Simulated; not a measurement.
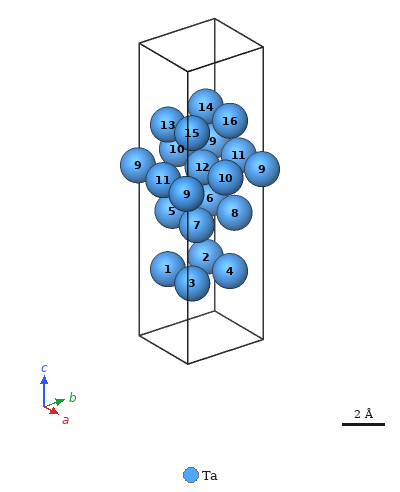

Figure 1. The structure (spheres-only view of the cell of the calculation, with the vacuum cut short, seen slightly off an axis; atoms are numbered from 1 in the order of the input). An atom can appear more than once, as a periodic image.

## Single-point calculation of Ta

Ta (slab, 16 atoms in the cell), computed with DFT PBE, scalar-relativistic, plane waves, PAW, no spin polarisation.

The structure derives from an entry of the Crystallography Open Database. It belongs to a series of runs on one base structure; here: the slab alone at its places under the adsorbate. Figures and captions count atoms from 1; the log counts them from 0 in places.

### Input file
```yaml
crystal:
  lattice:
    - [5.96798124, 0.0, 0.0]
    - [-2.98399062, 5.16842336, 0.0]
    - [0.0, 0.0, 26.7692544623]
  atoms:
    - { symbol: Ta, position: [0.3333333333, 0.1666666667, 0.3175284546] }
    - { symbol: Ta, position: [0.3333333334, 0.6666666669, 0.3175284546] }
    - { symbol: Ta, position: [0.8333333331, 0.1666666667, 0.3175284546] }
    - { symbol: Ta, position: [0.8333333333, 0.6666666669, 0.3175284546] }
    - { symbol: Ta, position: [0.1666666667, 0.3333333334, 0.4085439947] }
    - { symbol: Ta, position: [0.1666666669, 0.8333333336, 0.4085439947] }
    - { symbol: Ta, position: [0.6666666666, 0.3333333334, 0.4085439947] }
    - { symbol: Ta, position: [0.6666666667, 0.8333333336, 0.4085439947] }
    - { symbol: Ta, position: [-0.014221021, -0.0071105105, 0.4982948261] }
    - { symbol: Ta, position: [2.0e-10, 0.5000000002, 0.505872695] }
    - { symbol: Ta, position: [0.5071105104, -0.0071105105, 0.4982948261] }
    - { symbol: Ta, position: [0.5071105105, 0.5142210212, 0.4982948261] }
    - { symbol: Ta, position: [0.3333333333, 0.1666666667, 0.5835337938] }
    - { symbol: Ta, position: [0.3348971966, 0.6674485984, 0.5940530455] }
    - { symbol: Ta, position: [0.8325514016, 0.1651028036, 0.5940530455] }
    - { symbol: Ta, position: [0.8325514017, 0.6674485984, 0.5940530455] }
basis:
  ecutwfc: 420.0
  fft_grid_basis: typed
kpoints:
  mp_grid: { grid: [6, 6, 1] }
hamiltonian:
  xc: pbe
  pseudopotentials: { kind: paw }
scf:
  occupations: { method: gaussian, width: 0.1 }
output:
  forces: true
  eigenvalues: true
  write_density: true
  volumetric_format: npy
efield:
  axis: 3
  dipole_correction: true
  ramp_width: 0.04
```

Launch command:
```bash
dft run input.yaml --threads 4 --pin off --max-ram 8847MiB --backend cpu --events-out ev --progress --plain --runs-dir out
```

### The program's output
```
Engine: dft, aarch64-unknown-linux-gnu
Pseudopotentials: kind: paw
Pseudopotential: Ta, paw, valence charge 13, recommended cutoff 420 eV (normal), Ta.paw
Functional definition: PBE
  parameter kappa = 0.804
  parameter beta = 0.06672455060314922
  exchange = pbe_x(kappa = kappa, mu = beta*pi^2/3)
  correlation = pbe_c(beta = beta)
Crystal: 16 atoms, lattice volume = 825.699 Å³
Basis set: ecut = 420 eV, 16037 PW (Γ), exchange–correlation on 80×80×360 points (8 copies of the dense FFT grid, shifted against one another)
Bands: 125, of which v1, the nominal top of the filled ones, is band 104 counted from 1 (103 counted from 0)
Symmetry: 6 space group operations
Space group: P3m1 (ITA 156), of the structure as read, at distance tolerance 9.4e-5 Å
k-points: 7 of 36 (time reversal used)
Non-local potential: Ta, projectors of the file, l = 0: 3, l = 1: 2, l = 2: 2, l = 3: 1
PAW form: soft (Blöchl's): semilocal exchange-correlation on the pseudo side does not see the compensation charge
PAW one-centre angular grid: Ta, 590 points (default); XC on 64 Gauss nodes
Initial density: superposition of atomic densities (neutral atoms: chi_scale 0, normalization atom), corrected by the library's trained network
Initial wavefunctions: pseudopotential atomic-orbital guess
Functional: x = pbe(κ = 0.804, μ = 0.2195149727645171), c = pbe(β = 0.06672455060314922)
SCF iter   1: F=—  HF=-158902.911786 eV  |F-HF|=—  |Δ(HF+E_count)|=         —  Δρ=3.96e-3  dr2=7.98e-1  ethr=1.77e-3  p=0.007 e·Å  D=1.50e-3 V/Å  ΔV_dip=-0.04 eV  dr2_dipole=6.00e-4  V_vac-E_F(+/−)=4.87/4.91 eV  ⟨swp⟩=10.1  Hψ=4305  notcnv=0
efield: sawtooth ramp at fractional position 0.9358 (placed from the atoms, in the widest stretch of the axis that holds none; the zero of the levels goes with the place), width 0.0400; the density the first Hamiltonian is built on has a dipole p = 0.007 e·Å; the dipole correction subtracts the counter field D = 1.50e-3 V/Å, which shifts the + side's vacuum level by -0.04 eV against the − side's; the planar-averaged density in the ramp window peaks in size at 7.5e-6 e/Å³
preconditioner: auto → LDOS  [metal: Δε(μ)=0.029 eV  Ē_g=3.237 eV  σ=0.100 eV  W_gap=0.16  n_scr=138 (ndim 8)  ℏωp=11.6 eV  f_vac=0.562  D(μ)=28.37/eV (n_scr^D=230)  β→1.0]
SCF iter   2: F=—  HF=-158902.867767 eV  |F-HF|=—  |Δ(HF+E_count)|=   4.40e-2  Δρ=1.92e-3  dr2=9.21e-2  ethr=3.84e-4  p=0.004 e·Å  D=7.95e-4 V/Å  ΔV_dip=-0.02 eV  dr2_dipole=2.04e-4  V_vac-E_F(+/−)=4.68/4.70 eV  ⟨swp⟩=2.4  Hψ=1185  notcnv=0  defer=26
SCF iter   3: F=—  HF=-158902.868138 eV  |F-HF|=—  |Δ(HF+E_count)|=   3.71e-4  Δρ=4.82e-4  dr2=4.87e-3  ethr=4.43e-5  p=0.006 e·Å  D=1.21e-3 V/Å  ΔV_dip=-0.03 eV  dr2_dipole=5.68e-4  V_vac-E_F(+/−)=4.66/4.69 eV  ⟨swp⟩=2.0  Hψ=1083  notcnv=0  defer=26
SCF iter   4: F=—  HF=-158902.868185 eV  |F-HF|=—  |Δ(HF+E_count)|=   4.73e-5  Δρ=2.11e-4  dr2=1.13e-3  ethr=2.34e-6  p=0.008 e·Å  D=1.80e-3 V/Å  ΔV_dip=-0.05 eV  dr2_dipole=2.36e-5  V_vac-E_F(+/−)=4.62/4.67 eV  ⟨swp⟩=2.7  Hψ=1356  notcnv=0  defer=26
SCF iter   5: F=—  HF=-158902.868267 eV  |F-HF|=—  |Δ(HF+E_count)|=   8.17e-5  Δρ=8.09e-5  dr2=1.62e-4  ethr=5.42e-7  p=0.009 e·Å  D=1.92e-3 V/Å  ΔV_dip=-0.05 eV  dr2_dipole=2.14e-6  V_vac-E_F(+/−)=4.60/4.65 eV  ⟨swp⟩=2.0  Hψ=1093  notcnv=0  defer=26
SCF iter   6: F=—  HF=-158902.868310 eV  |F-HF|=—  |Δ(HF+E_count)|=   4.36e-5  Δρ=2.61e-5  dr2=7.28e-6  ethr=7.78e-8  p=0.009 e·Å  D=2.05e-3 V/Å  ΔV_dip=-0.05 eV  dr2_dipole=4.32e-10  V_vac-E_F(+/−)=4.60/4.65 eV  ⟨swp⟩=2.6  Hψ=1386  notcnv=0  defer=26
SCF iter   7: F=—  HF=-158902.868562 eV  |F-HF|=—  |Δ(HF+E_count)|=   2.52e-4  Δρ=8.70e-6  dr2=6.62e-7  ethr=3.50e-9  p=0.010 e·Å  D=2.10e-3 V/Å  ΔV_dip=-0.06 eV  dr2_dipole=1.08e-8  V_vac-E_F(+/−)=4.59/4.65 eV  ⟨swp⟩=2.7  Hψ=1387  notcnv=0  defer=16
SCF iter   8: F=-158902.868563 eV  HF=-158902.868563 eV  |F-HF|=1.92e-7  |Δ(HF+E_count)|=   6.92e-7  Δρ=3.57e-6  dr2=7.87e-8  ethr=4.81e-11  p=0.010 e·Å  D=2.11e-3 V/Å  ΔV_dip=-0.06 eV  dr2_dipole=1.45e-9  V_vac-E_F(+/−)=4.59/4.65 eV  ⟨swp⟩=18.4  Hψ=4625  notcnv=0
SCF 1 converged in 8 iterations: F = -158902.868563 eV  dr2 = 7.87e-8
  greatest PAW one-centre occupation: 0.999 electrons in one spin orbital (limit 2), on the Ta atom at site 12 (counted from 0), in its partial waves of l = 0
```

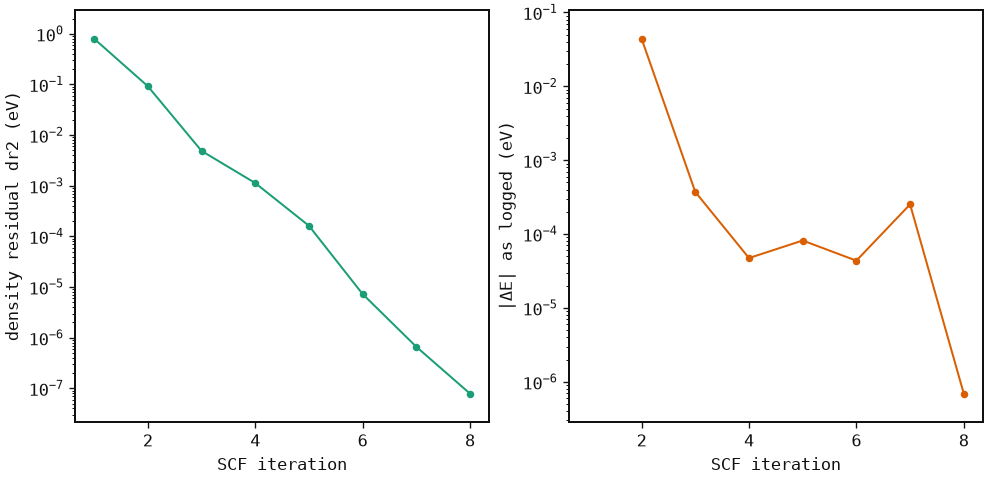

Figure 2. Convergence of the self-consistent field: density residual dr2 and size of the energy change against the SCF iteration. The residual falls at every step.

```
SCF converged after 8 iterations
Free energy (F): -158902.868563 eV
Harris-Foulkes:  -158902.868563 eV  (|F-HF|=1.92e-7)
Internal energy: -158902.727711 eV  (E = F + TS)
E sigma→0 (E₀):  -158902.798137 eV
Entropy (-TS):   -0.140853 eV (-8.803 meV/atom)
Fermi energy:    3.793018 eV
Dipole field:    D = 0.002132 V/Å  (p = 0.009726 e·Å, saw-weighted, corrected)
Work function:   Φ+ = 4.5930 eV   Φ− = 4.6500 eV
Levels:          The Fermi level and band energies are counted from a zero that moves with the ramp; work functions are not
--- Per-component energies (eV) ---
  E_band       = -4833.318013
  E_kinetic    = 5810.591947
  E_local      = -242420.356548  (includes V_loc(G=0)·N_el)
  E_nonlocal   = 227.317891
  E_hartree    = 118289.841965
  E_xc         = -3473.325062
  E_vxc        = -3235.085570  (∫ρ·V_xc dr)
  E_paw        = -134337.902895  (= ΣΔE_a)
  E_vpaw       = -1795.471760  (= ΣTr[D̂ρ^β])
  E_aug_tail   = 0.002472  (compensation charges beyond the density's cutoff)
  E_efield     = 0.000010  (sawtooth field / dipole correction)
  E_vefield    = 0.016274  (∫n·V_field dr)
  E_ewald      = 97001.102509
  E_smearing   = -0.140853  (= −TS)
  E_closure    = 0.000000  (closes the sum)
  Σ components = -158902.868563   (vs F -158902.868563, Δ=0.00e0)
--- Forces (eV/Å), atoms counted from 1 ---
  atom   1  Ta     0.00000000     0.00000000     0.16932492
  atom   2  Ta    -0.09486006    -0.05476748     0.04193045
  atom   3  Ta     0.00000000     0.10953496     0.04193045
  atom   4  Ta     0.09486006    -0.05476748     0.04193045
  atom   5  Ta    -0.13804131     0.07969819     0.12873999
  atom   6  Ta    -0.00000000    -0.15939638     0.12873999
  atom   7  Ta     0.13804131     0.07969819     0.12873999
  atom   8  Ta     0.00000000     0.00000000    -0.65636893
  atom   9  Ta     0.69499778     0.40125716     0.26379219
  atom  10  Ta     0.00000000     0.00000000    -0.25935057
  atom  11  Ta    -0.69499778     0.40125716     0.26379219
  atom  12  Ta    -0.00000000    -0.80251431     0.26379219
  atom  13  Ta    -0.00000000    -0.00000000    -0.55983957
  atom  14  Ta    -0.04988168    -0.02879920     0.00093516
  atom  15  Ta    -0.00000000     0.05759841     0.00093516
  atom  16  Ta     0.04988168    -0.02879920     0.00093516
  max |Σ_I F_I| component: 4.08e-5 eV/Å
--- Band table (eV; the first three rows and the last of 7) ---
  k-point 0: bands = ["-64.0181", "-63.9922", "-63.9689", "-63.9689", "-63.9386", "-63.9229", "-63.9229", "-63.8983", "-63.8695", "-63.8357", "-63.8251", "-63.8251", "-63.7959", "-63.7577", "-63.7577", "-63.7530", "-30.9070", "-30.8996", "-30.8996", "-30.8791", "-30.8542", "-30.8344", "-30.8344", "-30.8267", "-30.8267", "-30.8184", "-30.7901", "-30.7741", "-30.7741", "-30.7276", "-30.5148", "-30.5148", "-30.4733", "-30.4466", "-30.4466", "-30.4328", "-30.3078", "-30.2907", "-30.2907", "-30.2761", "-30.2761", "-30.2743", "-30.2668", "-30.2541", "-30.2386", "-30.2386", "-30.1634", "-30.1470", "-30.1467", "-30.1467", "-30.1223", "-30.1223", "-30.0771", "-30.0771", "-30.0638", "-30.0513", "-30.0513", "-30.0422", "-30.0422", "-29.9884", "-29.9789", "-29.9789", "-29.9094", "-29.9094", "-3.9212", "-2.7880", "-1.5400", "-0.9572", "-0.4875", "-0.4658", "-0.4658", "-0.3399", "-0.3399", "-0.3192", "0.3512", "0.3512", "0.3690", "0.3956", "0.3956", "0.4182", "0.6516", "0.7097", "0.7097", "1.4337", "1.5219", "1.5219", "2.4992", "2.5396", "2.5396", "3.0925", "3.3013", "3.4490", "3.5314", "3.5314", "3.6682", "3.6843", "3.6843", "3.7894", "4.0022", "4.0728", "4.0728", "4.0923", "4.2303", "4.2303", "4.2734", "4.2734", "4.3685", "4.3705", "4.4347", "4.4347", "4.5094", "4.5094", "4.6811", "4.6811", "5.1529", "5.1529", "5.2044", "5.2969", "5.2969", "5.4967", "5.4989", "5.5151", "5.5151", "6.9177", "6.9177"]
  k-point 1: bands = ["-64.0149", "-63.9884", "-63.9717", "-63.9689", "-63.9400", "-63.9254", "-63.9229", "-63.8962", "-63.8671", "-63.8357", "-63.8276", "-63.8251", "-63.7968", "-63.7593", "-63.7577", "-63.7530", "-30.8819", "-30.8730", "-30.8626", "-30.8533", "-30.8273", "-30.8113", "-30.8046", "-30.7991", "-30.7955", "-30.7801", "-30.7605", "-30.7512", "-30.7393", "-30.7126", "-30.5309", "-30.5149", "-30.4836", "-30.4526", "-30.4498", "-30.4335", "-30.3399", "-30.3104", "-30.3052", "-30.3023", "-30.2962", "-30.2710", "-30.2637", "-30.2555", "-30.2319", "-30.2263", "-30.1999", "-30.1878", "-30.1468", "-30.1411", "-30.1201", "-30.1113", "-30.1068", "-30.0986", "-30.0933", "-30.0792", "-30.0658", "-30.0578", "-30.0529", "-30.0378", "-29.9895", "-29.9736", "-29.9505", "-29.9173", "-3.6814", "-2.5552", "-1.2982", "-0.7118", "-0.5957", "-0.3472", "-0.3084", "-0.2905", "-0.1643", "-0.1540", "0.2145", "0.4606", "0.4801", "0.6302", "0.6750", "0.7271", "0.8007", "0.8601", "0.8622", "1.5430", "1.6207", "1.6266", "2.4723", "2.4836", "2.5260", "2.9583", "3.1836", "3.3671", "3.5073", "3.5109", "3.5218", "3.5917", "3.6214", "3.6489", "3.7447", "3.8440", "3.9206", "3.9730", "4.0473", "4.1477", "4.1673", "4.2507", "4.2852", "4.3377", "4.3628", "4.3864", "4.5493", "4.6265", "4.6715", "4.6849", "4.8269", "4.8341", "4.8870", "5.0207", "5.0831", "5.1203", "5.4072", "5.5097", "5.5453", "6.4965", "6.5473"]
  k-point 2: bands = ["-64.0066", "-63.9791", "-63.9784", "-63.9689", "-63.9462", "-63.9294", "-63.9229", "-63.8919", "-63.8603", "-63.8372", "-63.8333", "-63.8251", "-63.7987", "-63.7617", "-63.7577", "-63.7535", "-30.8276", "-30.8074", "-30.8016", "-30.7724", "-30.7578", "-30.7549", "-30.7415", "-30.7391", "-30.7202", "-30.7099", "-30.6950", "-30.6879", "-30.6707", "-30.6302", "-30.5305", "-30.5203", "-30.5102", "-30.4642", "-30.4630", "-30.4362", "-30.3980", "-30.3703", "-30.3516", "-30.3448", "-30.3364", "-30.2914", "-30.2845", "-30.2592", "-30.2553", "-30.2451", "-30.2327", "-30.2283", "-30.2069", "-30.1960", "-30.1825", "-30.1614", "-30.1570", "-30.1320", "-30.1158", "-30.1073", "-30.0996", "-30.0749", "-30.0709", "-30.0418", "-30.0202", "-30.0137", "-29.9810", "-29.9374", "-3.0108", "-1.9212", "-1.1358", "-0.6542", "-0.4957", "-0.0544", "0.0617", "0.0854", "0.2149", "0.2704", "0.2765", "0.7824", "0.8079", "0.8910", "1.1814", "1.2662", "1.2717", "1.3478", "1.4515", "1.8521", "1.9265", "1.9492", "2.2520", "2.2689", "2.4890", "2.5480", "2.7937", "2.8934", "3.0234", "3.0498", "3.1454", "3.2317", "3.3071", "3.3084", "3.4973", "3.6162", "3.6211", "3.6683", "3.7446", "3.8393", "3.8449", "3.9226", "4.0301", "4.0637", "4.1374", "4.2222", "4.2461", "4.2946", "4.3873", "4.3930", "4.6031", "4.7623", "4.8343", "4.9410", "5.2656", "5.3106", "5.4110", "5.4954", "5.5936", "5.9730", "6.1619"]
  k-point 6: bands = ["-63.9922", "-63.9918", "-63.9700", "-63.9664", "-63.9462", "-63.9456", "-63.9188", "-63.8889", "-63.8486", "-63.8439", "-63.8344", "-63.8302", "-63.7990", "-63.7638", "-63.7569", "-63.7544", "-30.7484", "-30.7453", "-30.7157", "-30.7132", "-30.7111", "-30.6935", "-30.6746", "-30.6710", "-30.6566", "-30.6110", "-30.6079", "-30.6048", "-30.6044", "-30.5698", "-30.5434", "-30.5211", "-30.5110", "-30.4953", "-30.4912", "-30.4896", "-30.4462", "-30.4458", "-30.4296", "-30.4244", "-30.4182", "-30.3903", "-30.3490", "-30.3283", "-30.2738", "-30.2516", "-30.2164", "-30.2096", "-30.2054", "-30.1956", "-30.1933", "-30.1920", "-30.1817", "-30.1509", "-30.1494", "-30.1273", "-30.1264", "-30.1065", "-30.0844", "-30.0759", "-30.0666", "-30.0081", "-29.9921", "-29.9842", "-1.5573", "-1.4695", "-1.4596", "-0.6272", "-0.6052", "-0.6036", "0.4987", "0.5468", "0.5474", "1.1839", "1.2393", "1.3135", "1.3161", "1.3656", "1.4726", "1.6065", "1.6123", "1.9094", "1.9140", "2.0178", "2.0554", "2.0567", "2.0619", "2.1431", "2.1621", "2.2416", "2.3334", "2.3771", "2.5212", "2.5267", "2.5451", "2.7918", "2.8602", "2.9167", "2.9565", "2.9578", "3.0738", "3.1055", "3.1963", "3.5033", "3.5563", "3.5962", "3.5983", "3.6145", "3.7208", "3.7425", "4.5094", "4.6472", "4.6815", "4.6879", "4.7597", "4.8568", "5.1302", "5.1698", "5.1745", "5.2976", "5.3444", "5.4784", "5.9713", "6.0801", "6.1506"]
```

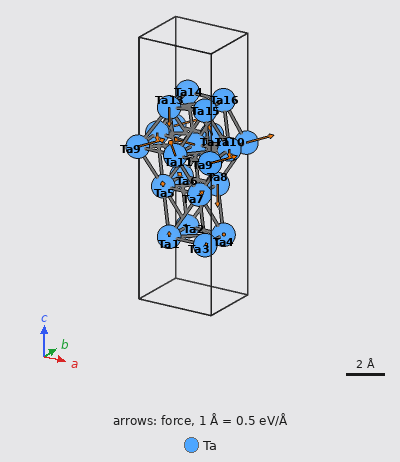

Figure 3. Forces on the atoms as orange arrows (ball-and-stick view of the cell of the calculation, with the vacuum cut short, seen slightly off an axis; atoms are numbered from 1 in the order of the input); the smallest are left out. The largest act on Ta9, Ta11, Ta12 (0.84 eV/Å); Ta8 (0.66 eV/Å); Ta13 (0.56 eV/Å); Ta10 (0.26 eV/Å). The geometry is not a stationary point of this energy.

### Results in brief

- outcome: converged
- electrons treated: 208
- free energy: −158902.8686 eV
- work function, top face: 4.59 eV
- work function, bottom face: 4.65 eV
- Fermi energy: 3.793 eV
- gap on the k-point mesh: none (metallic)
- work function (upper face): 4.59 eV
- largest force (length of the vector): 0.845 eV/Å
- hardware: 4 threads of Arm Neoverse V2, 24 GiB of memory available, shared host
- wall time: 17 s (CPU time 67 s)
- peak memory: 2.1 GiB

### Notes

Spin–orbit coupling is left out, which matters for Ta.
